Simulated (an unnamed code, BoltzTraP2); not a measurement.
# LuF3: band edges, effective masses and transport

Aim: where do the bands of LuF3 have their extrema, how heavy are electrons and holes, and what Seebeck coefficient follows?

Calculated with the unnamed code; DFT LDA, scalar-relativistic, plane waves, PAW.

### Step 1. Starting point

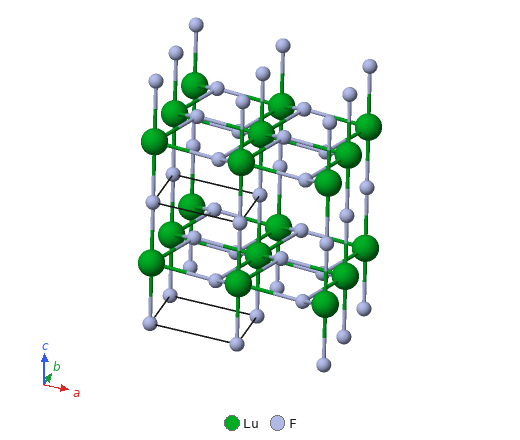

The cell as given, slightly off an axis (lutetium green, fluorine light blue). 2×2×2 cells are drawn. Some periodic images of atoms are drawn too.

### Step 2. A first look on a coarse mesh

A cheap first run: it tells metal from semiconductor and sets the mesh and the occupations of what follows.

Contents of input.yaml:

```yaml
crystal:
  lattice:
    - [3.815886, 0.0, 0.0]
    - [-1.907943, 3.304654, 0.0]
    - [0.0, 0.0, 4.207187]
  atoms:
    - { symbol: Lu, position: [0.0, 0.0, 0.5] }
    - { symbol: F, position: [0.333333, 0.666667, 0.609989] }
    - { symbol: F, position: [0.666667, 0.333333, 0.390011] }
    - { symbol: F, position: [0.0, 0.0, 0.0] }
kpoints:
  mp_grid: { grid: [6, 6, 4] }
hamiltonian:
  xc: lda
scf:
  occupations: { method: gaussian, width: 0.1 }
output:
  forces: true
  stress: true
  eigenvalues: true
```

Launch:

```
$ dft run input.yaml --threads 2 --pin off --max-ram 5120MiB --backend cpu --events-out ev --progress --plain --runs-dir out
```

Numbers of over 12 decimals in the logs are rounded to 6 here.

What it wrote:

```text
Warning: the atoms were moved onto the symmetric positions of the space group found under crystal.symmetry.tolerance 1.0e-5 (fractional; no operation is sought that the atoms, as they stand in a round, miss by more than twice it, and no atom is moved by as much as it), and the run uses the moved positions. Before a round's move an operation carried an atom to 3.82e-6 Å from where it should land, the largest such dist [...]
Engine: dft, aarch64-unknown-linux-gnu
Pseudopotentials: kind: paw
Pseudopotential: Lu, paw, valence charge 25, recommended cutoff 420 eV (normal), Lu.paw
Pseudopotential: F, paw, valence charge 7, recommended cutoff 420 eV (normal), F.paw
Functional definition: SPW92
  exchange = slater_x
  correlation = pw_c
Crystal: 4 atoms, lattice volume = 53.053 Å³
Basis set: ecut = 420 eV, 1035 PW (Γ)
Bands: 28, of which v1, the nominal top of the filled ones, is band 23 counted from 1 (22 counted from 0)
Symmetry: 12 space group operations
Space group: P-3m1 (ITA 164), of the structure as read, at distance tolerance 3.8e-5 Å
k-points: 24 of 144
Non-local potential: Lu, projectors of the file, l = 0: 3, l = 1: 2, l = 2: 2, l = 3: 3
Non-local potential: F, projectors of the file, l = 0: 2, l = 1: 2, l = 2: 1
PAW form: soft (Blöchl's): semilocal exchange-correlation on the pseudo side does not see the compensation charge
PAW frozen core: Lu, regenerated for the run's functional, and the local potential with it (the file was generated under x = pbe(κ = 0.804, μ = 0.219515), c = pbe(β = 0.066725))
PAW frozen core: F, regenerated for the run's functional, and the local potential with it (the file was generated under x = pbe(κ = 0.804, μ = 0.219515), c = pbe(β = 0.066725))
PAW one-centre angular grid: Lu, 590 points (default); XC on 64 Gauss nodes
PAW one-centre angular grid: F, 110 points (default); XC on 64 Gauss nodes
Initial density: superposition of atomic densities (neutral atoms: chi_scale 0, normalization atom), corrected by the library's trained network
Initial wavefunctions: pseudopotential atomic-orbital guess
Functional: x = slater, c = lda
SCF iter   1: F=—  HF=-16882.115948 eV  |F-HF|=—  |Δ(HF+E_count)|=         —  Δρ=2.11e-2  dr2=1.69e-1  ethr=1.77e-3  ⟨swp⟩=5.6  Hψ=3384  notcnv=0
preconditioner: auto → Resta (q_TF=auto, 2.664 Å⁻¹)  ε∞=5.3  [insulator: Δε(μ)=6.348 eV  Ē_g=16.402 eV  σ=0.100 eV  W_gap=1.00  n_scr=20 (ndim 8)  ℏωp=33.8 eV  f_vac=0.218  D(μ)=0.00/eV (n_scr^D=0)  ε∞_Penn≈5.3]
SCF iter   2: F=—  HF=-16882.065193 eV  |F-HF|=—  |Δ(HF+E_count)|=   5.08e-2  Δρ=4.71e-3  dr2=4.26e-3  ethr=3.68e-4  ⟨swp⟩=2.7  Hψ=1521  notcnv=0  defer=24
SCF iter   3: F=—  HF=-16882.064128 eV  |F-HF|=—  |Δ(HF+E_count)|=   1.06e-3  Δρ=2.29e-3  dr2=1.51e-3  ethr=9.27e-6  ⟨swp⟩=2.2  Hψ=1156  notcnv=0
automatic band count: iteration 3 solves 27 bands in place of 28: the levels show a gap, and the empty bands left out lie too high to hold charge; the band table lists the bands solved (type scf.n_extra_bands for more)
SCF iter   4: F=—  HF=-16882.064188 eV  |F-HF|=—  |Δ(HF+E_count)|=   5.97e-5  Δρ=9.00e-4  dr2=3.16e-4  ethr=3.27e-6  ⟨swp⟩=2.3  Hψ=1254  notcnv=0
SCF iter   5: F=—  HF=-16882.063671 eV  |F-HF|=—  |Δ(HF+E_count)|=   5.17e-4  Δρ=2.31e-4  dr2=1.91e-5  ethr=6.87e-7  ⟨swp⟩=3.0  Hψ=1413  notcnv=0
SCF iter   6: F=—  HF=-16882.063687 eV  |F-HF|=—  |Δ(HF+E_count)|=   1.62e-5  Δρ=1.10e-4  dr2=5.87e-6  ethr=4.14e-8  ⟨swp⟩=2.5  Hψ=1211  notcnv=0
SCF iter   7: F=—  HF=-16882.063688 eV  |F-HF|=—  |Δ(HF+E_count)|=   7.42e-7  Δρ=5.17e-5  dr2=7.71e-7  ethr=1.28e-8  ⟨swp⟩=2.0  Hψ=1200  notcnv=0
SCF iter   8: F=—  HF=-16882.063688 eV  |F-HF|=—  |Δ(HF+E_count)|=   7.59e-8  Δρ=1.27e-5  dr2=1.01e-7  ethr=1.68e-9  ⟨swp⟩=2.9  Hψ=1331  notcnv=0
SCF iter   9: F=-16882.063688 eV  HF=-16882.063688 eV  |F-HF|=9.02e-9  |Δ(HF+E_count)|=   7.64e-8  Δρ=4.67e-6  dr2=1.34e-8  ethr=2.17e-10  ⟨swp⟩=7.2  Hψ=3703  notcnv=0
SCF 1 converged in 9 iterations: F = -16882.063688 eV  dr2 = 1.34e-8
  greatest PAW one-centre occupation: 0.998 electrons in one spin orbital (limit 2), on the Lu atom at site 0 (counted from 0), in its partial waves of l = 0
SCF converged after 9 iterations
Free energy (F): -16882.063688 eV
Harris-Foulkes:  -16882.063688 eV  (|F-HF|=9.02e-9)
Internal energy: -16882.063688 eV  (E = F + TS)
E sigma→0 (E₀):  -16882.063688 eV
Fermi energy:    9.113358 eV
--- Per-component energies (eV) ---
  E_band       = -151.598754
  E_kinetic    = 1035.667803
  E_local      = -9192.428445  (includes V_loc(G=0)·N_el)
  E_nonlocal   = 816.962563
  E_hartree    = 3802.732910
  E_xc         = -450.974212
  E_vxc        = -561.606463  (∫ρ·V_xc dr)
  E_paw        = -7699.407693  (= ΣΔE_a)
  E_vpaw       = 144.323868  (= ΣTr[D̂ρ^β])
  E_aug_tail   = 0.006006  (compensation charges beyond the density's cutoff)
  E_ewald      = -5197.281010
  E_core_change = 2.658390  (= ΣΔE_core)
  E_smearing   = -0.000000  (= −TS)
  E_closure    = 0.000000  (closes the sum)
  Σ components = -16882.063688   (vs F -16882.063688, Δ=0.00e0)
--- Forces (eV/Å), atoms counted from 1 ---
  atom   1  Lu    -0.00000000     0.00000000     0.00000000
  atom   2  F      0.00000000     0.00000000    -0.00978296
  atom   3  F     -0.00000000    -0.00000000     0.00978296
  atom   4  F     -0.00000000     0.00000000     0.00000000
  max |Σ_I F_I| component: 2.31e-18 eV/Å
--- Stress (GPa, compression-positive) ---
       -1.172610      -0.000000      -0.000000
       -0.000000      -1.172610      -0.000000
       -0.000000      -0.000000       0.095269
  P = ⅓ Tr σ = -0.7500 GPa (-7.500 kbar)
--- Band table (eV; the first three rows and the last of 24) ---
  k-point 0: bands = [... 19 lower, 5.1092, 5.5171, 5.5171, 5.7265, 12.3257, 13.6015, 13.6015, 16.6947]
  k-point 1: bands = [... 19 lower, 5.0856, 5.3185, 5.3808, 5.3808, 13.1856, 14.1027, 14.1027, 16.8826]
  k-point 2: bands = [... 19 lower, 5.0444, 5.1479, 5.2941, 5.2941, 14.6150, 14.6150, 14.9318, 15.1800]
  k-point 23: bands = [... 19 lower, 5.0196, 5.1030, 5.1030, 5.6383, 14.2069, 14.2069, 15.4878, 15.4878]
```

Run time: 1.2 s. Hardware: 2 threads of Arm Neoverse V2, shared host; peak memory 0.31 GiB; 2.1 s of CPU time.

A gap read on the k-mesh alone can miss the band edges.

This step gave:

```yaml
free_energy: -16882.0637 eV
pressure: -0.7500 GPa
energy_per_atom: -4220.5159 eV
volume_per_atom: 13.26 Å³
vbm_k: 0.3333, 0.3333, 0
cbm_k: 0, 0, 0
gap_on_the_ground_state_mesh: 6.426 eV
direct_gap_on_the_ground_state_mesh: 6.599 eV
```

The cell starts near rest (-0.7 GPa), and the mesh shows a gap of 6.43 eV.

### Step 3. Relaxing the structure

Gaps and masses hang on the geometry, which is therefore relaxed at this level first.

input.yaml, the sections that differ from step 2:

```yaml
kpoints:
  mp_grid: { grid: [9, 9, 6] }
scf:
  occupations: { method: gaussian, width: 0.02 }
relax:
  adjacent_minimum: "off"
  f_tol: 0.005
  max_steps: 80
  cell: { stress_tol: 0.05 }
# crystal, hamiltonian, output: as in step 2
```

What it wrote:

```text
[...]
Crystal: 4 atoms, lattice volume = 53.053 Å³
Basis set: ecut = 420 eV, 1035 PW (Γ)
Bands: 28, of which v1, the nominal top of the filled ones, is band 23 counted from 1 (22 counted from 0)
Symmetry: 12 space group operations
[...]
k-points: 62 of 486
[...]
SCF iter   1: F=—  HF=-16882.116715 eV  |F-HF|=—  |Δ(HF+E_count)|=         —  Δρ=2.11e-2  dr2=1.69e-1  ethr=1.77e-3  ⟨swp⟩=5.8  Hψ=8895  notcnv=0
[...]
SCF iter   9: F=-16882.064306 eV  HF=-16882.064306 eV  |F-HF|=1.10e-8  |Δ(HF+E_count)|=   9.65e-8  Δρ=5.48e-6  dr2=1.69e-8  ethr=2.17e-10  ⟨swp⟩=6.5  Hψ=8872  notcnv=0
SCF 1 converged in 9 iterations: F = -16882.064306 eV  dr2 = 1.69e-8
[...]
relax step   1: F+E_penalty+E_count = -16882.06430619 eV  Δ(F+E_penalty+E_count) = +0.000e0 eV  max|allowed force component| = 9.702e-3 eV/Å  Δτ_max = 0.0000 Å  P = -0.756 GPa  Ω = 53.053 Å³  (9 SCF iters, dr2 threshold 1.00e-7 eV, accepted)
Crystal: 4 atoms, lattice volume = 52.690 Å³
Basis set: ecut = 420 eV, 1011 PW (Γ)
[...]
iter 1 solved again at ethr=1.77e-6 eV; its pass at ethr=3.10e-3 eV (dr2=8.15e-4 eV) is discarded
[...]
SCF iter   6: F=-16882.068050 eV  HF=-16882.068050 eV  |F-HF|=6.55e-8  |Δ(HF+E_count)|=   7.75e-7  Δρ=2.08e-5  dr2=1.81e-7  ethr=8.70e-10  ⟨swp⟩=7.4  Hψ=12230  notcnv=0
SCF 2 converged in 6 iterations: F = -16882.068050 eV  dr2 = 1.81e-7
relax step   2: F+E_penalty+E_count = -16882.06805034 eV  Δ(F+E_penalty+E_count) = -3.744e-3 eV  max|allowed force component| = 9.932e-3 eV/Å  Δτ_max = 0.0053 Å  P = +0.046 GPa  Ω = 52.690 Å³  energy of the carried Pulay correction = +2.301e-3 eV  (6 SCF iters, dr2 threshold 4.00e-7 eV, accepted)
Crystal: 4 atoms, lattice volume = 52.670 Å³
[...]
SCF iter   4: F=-16882.068237 eV  HF=-16882.068237 eV  |F-HF|=4.73e-8  |Δ(HF+E_count)|=   5.78e-8  Δρ=1.56e-5  dr2=7.25e-8  ethr=2.19e-10  ⟨swp⟩=8.8  Hψ=11381  notcnv=0
SCF 3 converged in 4 iterations: F = -16882.068237 eV  dr2 = 7.25e-8
relax step   3: F+E_penalty+E_count = -16882.06823692 eV  Δ(F+E_penalty+E_count) = -1.866e-4 eV  max|allowed force component| = 3.084e-3 eV/Å  Δτ_max = 0.0029 Å  P = +0.011 GPa  Ω = 52.670 Å³  energy of the carried Pulay correction = +2.429e-3 eV  (4 SCF iters, dr2 threshold 1.01e-7 eV, accepted)
[...]
relax step   4: F+E_penalty+E_count = -16882.06578186 eV  Δ(F+E_penalty+E_count) = +2.455e-3 eV  max|allowed force component| = 3.047e-3 eV/Å  Δτ_max = 0.0000 Å  P = -0.066 GPa  Ω = 52.670 Å³  stress off target by 9.29e-2 GPa  SCF on the basis re-selected at this cell (its energy is not comparable with the rows above)  (7 SCF iters)
[...]
relax step   5: F+E_penalty+E_count = -16882.06610467 eV  Δ(F+E_penalty+E_count) = -3.228e-4 eV  max|allowed force component| = 4.684e-7 eV/Å  Δτ_max = 0.0022 Å  P = -0.002 GPa  Ω = 52.622 Å³  energy of the carried Pulay correction = +3.021e-4 eV  (6 SCF iters, dr2 threshold 2.16e-8 eV, accepted)
[...]
SCF iter   1: F=—  HF=-16882.065763 eV  |F-HF|=—  |Δ(HF+E_count)|=         —  Δρ=1.70e-5  dr2=2.95e-8  ethr=2.02e-7  ⟨swp⟩=4.6  Hψ=15508  notcnv=0
eigensolver tolerance schedule: the retry pair's looser diagonalisation over-reported the residual by 3141.13 of it (diagonalisation noise at 0.26 of the residual, at the tolerance the schedule requests for it); recorded, not acted on — ethr = c·dr2/N_el stays at c = 1.0e-1
[...]
SCF iter   2: F=—  HF=-16882.065761 eV  |F-HF|=—  |Δ(HF+E_count)|=   1.67e-6  Δρ=7.39e-6  dr2=9.52e-9  ethr=6.41e-11  ⟨swp⟩=4.1  Hψ=5304  notcnv=0
[...]
SCF iter   7: F=-16882.065761 eV  HF=-16882.065761 eV  |F-HF|=7.28e-12  |Δ(HF+E_count)|=  2.18e-11  Δρ=9.37e-8  dr2=4.52e-12  ethr=1.00e-12  ⟨swp⟩=6.1  Hψ=9014  notcnv=0
SCF 6 converged in 7 iterations: F = -16882.065761 eV  dr2 = 4.52e-12
relax step   6: F+E_penalty+E_count = -16882.06576111 eV  Δ(F+E_penalty+E_count) = +3.436e-4 eV  max|allowed force component| = 4.254e-5 eV/Å  Δτ_max = 0.0000 Å  P = -0.007 GPa  Ω = 52.622 Å³  stress off target by 8.48e-3 GPa  SCF on the basis re-selected at this cell (its energy is not comparable with the rows above)  (7 SCF iters)
[...]
SCF converged after 7 iterations
Free energy (F): -16882.065761 eV
[...]
Internal energy: -16882.065761 eV  (E = F + TS)
E sigma→0 (E₀):  -16882.065761 eV
Fermi energy:    9.253946 eV
[...]
--- Forces (eV/Å), atoms counted from 1 ---
  atom   1  Lu    -0.00000000     0.00000000     0.00000000
  atom   2  F      0.00000000    -0.00000000    -0.00004254
  atom   3  F     -0.00000000     0.00000000     0.00004254
  atom   4  F     -0.00000000     0.00000000     0.00000000
  max |Σ_I F_I| component: 4.63e-18 eV/Å
--- Stress (GPa, compression-positive) ---
       -0.008485       0.000000      -0.000000
        0.000000      -0.008485       0.000000
       -0.000000       0.000000      -0.003474
  P = ⅓ Tr σ = -0.0068 GPa (-0.068 kbar)
--- Band table (eV; the first three rows and the last of 62) ---
  k-point 0: bands = [... 19 lower, 5.2483, 5.6474, 5.6474, 5.8592, 12.4763, 13.7251, 13.7251, 16.8464, ... 1 higher]
  k-point 1: bands = [... 19 lower, 5.2360, 5.5730, 5.5730, 5.6156, 12.8869, 13.9723, 13.9723, 17.1498, ... 1 higher]
  k-point 2: bands = [... 19 lower, 5.2106, 5.3438, 5.4603, 5.4603, 13.8943, 14.4738, 14.4738, 16.5477, ... 1 higher]
  k-point 61: bands = [... 19 lower, 5.1526, 5.2369, 5.2369, 5.7576, 14.3235, 14.3235, 15.6671, 15.6671, ... 1 higher]
--- Relaxed structure (4 steps of the walk, 4 accepted, 2 SCFs on fresh bases) ---
  F+E_penalty+E_count = -16882.06576111 eV   max|allowed force component| = 4.254e-5 eV/Å   (the final SCF, on the basis selected at the relaxed cell)
  cell:  # Å, volume = 52.6223 Å³
    - [3.798681, 0, -1.024945132528535e-18]
    - [-1.899340, 3.289754, 5.124725662642682e-19]
    - [-1.1300484283001436e-18, 0, 4.210888]
  atoms:
    - { symbol: Lu, position: [0, 0, 0.5] }
    - { symbol: F, position: [0.333333, 0.666667, 0.612456] }
    - { symbol: F, position: [0.666667, 0.333333, 0.387544] }
    - { symbol: F, position: [0, 0, 0] }
```

The job ended after 16 s (2 threads; peak memory 0.38 GiB; 31 s of CPU time).

The steps of the relaxation:

```
step  energy less that of the first step (eV)  largest force component (eV/Å)  pressure (GPa)  volume (Å³)
   1                                   0.0000                          0.0097           -0.76        53.05
   2                                  -0.0037                          0.0099            0.05        52.69
   3                                  -0.0039                          0.0031            0.01        52.67
  4*                                  -0.0015                          0.0030           -0.07        52.67
   5                                  -0.0018                          0.0000            0.00        52.62
  6*                                  -0.0015                          0.0000           -0.01        52.62
```

Relaxation steps marked * repeat the geometry before them on a plane-wave basis chosen anew for their cell, so energy and pressure can jump there.

Forces are held to the 12 operations that the run works with; a distortion that breaks them can't arise in this run.

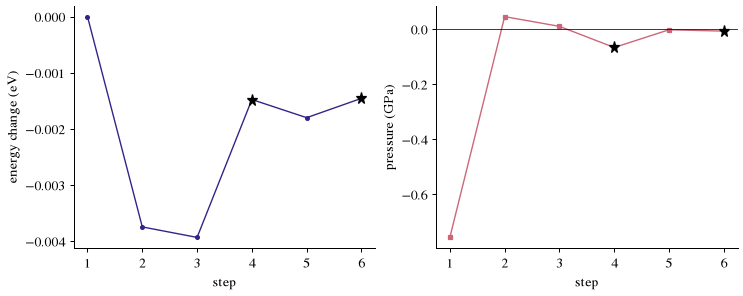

Energy and pressure along the relaxation. Stars mark steps on a basis chosen anew.

```
conventional cell, symmetrised  before  after  change
                         a (Å)   3.816  3.799  -0.5 %
                         b (Å)   3.816  3.799  -0.5 %
                         c (Å)   4.207  4.211  +0.1 %
              volume (Å³/atom)   13.26  13.16  -0.8 %
```

The atoms that moved most (Å, as changes of fractional coordinates times the final cell):

```
atom     dx     dy      dz  length
  F2  0.000  0.000   0.010   0.010
  F3  0.000  0.000  -0.010   0.010
```

The relaxed structure:

```xyz
4
Lattice="3.7987 0.0000 0.0000 -1.8993 3.2898 0.0000 0.0000 0.0000 4.2109" Properties=species:S:1:pos:R:3 pbc="T T T"
Lu    0.0000    0.0000    2.1054
F     0.0000    2.1932    2.5790
F     1.8993    1.0966    1.6319
F     0.0000    0.0000    0.0000
```

Numbers from this step:

* free energy: -16882.0658 eV
* pressure: -0.006814 GPa
* energy per atom: -4220.5164 eV
* volume per atom: 13.16 Å³
* gap on the ground-state mesh: 6.445 eV
* direct gap on the ground-state mesh: 6.617 eV

The relaxation ends with a largest force component of 4.3e-5 eV/Å and a pressure of -0.01 GPa.

### Step 4. Tight relaxation

The runs that follow take small differences, which need a base closer to rest than an ordinary relaxation gives.

Contents of input.yaml:

```yaml
crystal:
  lattice:
    - [3.7986809333, 0.0, 0.0]
    - [-1.8993404666, 3.2897541891, 0.0]
    - [0.0, 0.0, 4.210888372]
  atoms:
    - { symbol: Lu, position: [0.0, 0.0, 0.5] }
    - { symbol: F, position: [0.3333333333, 0.6666666667, 0.6124557621] }
    - { symbol: F, position: [0.6666666667, 0.3333333333, 0.3875442379] }
    - { symbol: F, position: [0.0, 0.0, 0.0] }
kpoints:
  mp_grid: { grid: [9, 9, 6] }
hamiltonian:
  xc: lda
scf:
  occupations: { method: fixed }
output:
  forces: true
  stress: true
  eigenvalues: true
relax:
  adjacent_minimum: "off"
  f_tol: 0.001
  max_steps: 60
  cell: { stress_tol: 0.01 }
```

What it wrote:

```text
[...]
Crystal: 4 atoms, lattice volume = 52.622 Å³
Basis set: ecut = 420 eV, 1011 PW (Γ)
Bands: 28, of which v1, the nominal top of the filled ones, is band 23 counted from 1 (22 counted from 0)
Symmetry: 12 space group operations
[...]
k-points: 62 of 486
[...]
--- Relaxed structure (1 steps of the walk, 1 accepted, 1 SCFs on fresh bases) ---
[...]
cell:  # Å, volume = 52.6223 Å³
    - [3.798681, -2.8867415530309388e-11, 0.0]
    - [-1.899340, 3.289754, 0.0]
    - [0.0, 0.0, 4.210888372]
  atoms:
    - { symbol: Lu, position: [0.0, 0.0, 0.500000] }
    - { symbol: F, position: [0.333333, 0.666667, 0.6124557621] }
    - { symbol: F, position: [0.666667, 0.333333, 0.3875442379] }
    - { symbol: F, position: [0.0, 0.0, 0.0] }
[key lines of the parts left out:]
SCF converged after 8 iterations
Free energy (F): -16882.065761 eV
Fermi energy:    6.031524 eV
P = ⅓ Tr σ = -0.0068 GPa (-0.068 kbar)
```

Wall time 6.2 s (2 threads); peak memory 0.37 GiB; 12 s of CPU time.

Little changed from the start: no atom moved by 0.005 Å and no cell edge by 0.1 %.

Numbers from this step:

| Property | Result |
| --- | --- |
| pressure | -0.006815 GPa |

[end of part 1 of 4]

[Launcher and loader lines and one remark on files are left out of these logs.]

[Logs are printed without paths, hosts, clocks, repeated set-up lines and the standing remarks that a program may print on its own settings, such as how far it seeks lower states.]

[Hosts, paths, dates, database ids (printed as entryN), source tags and the programs' standing remarks are cut or masked in the printed files.]
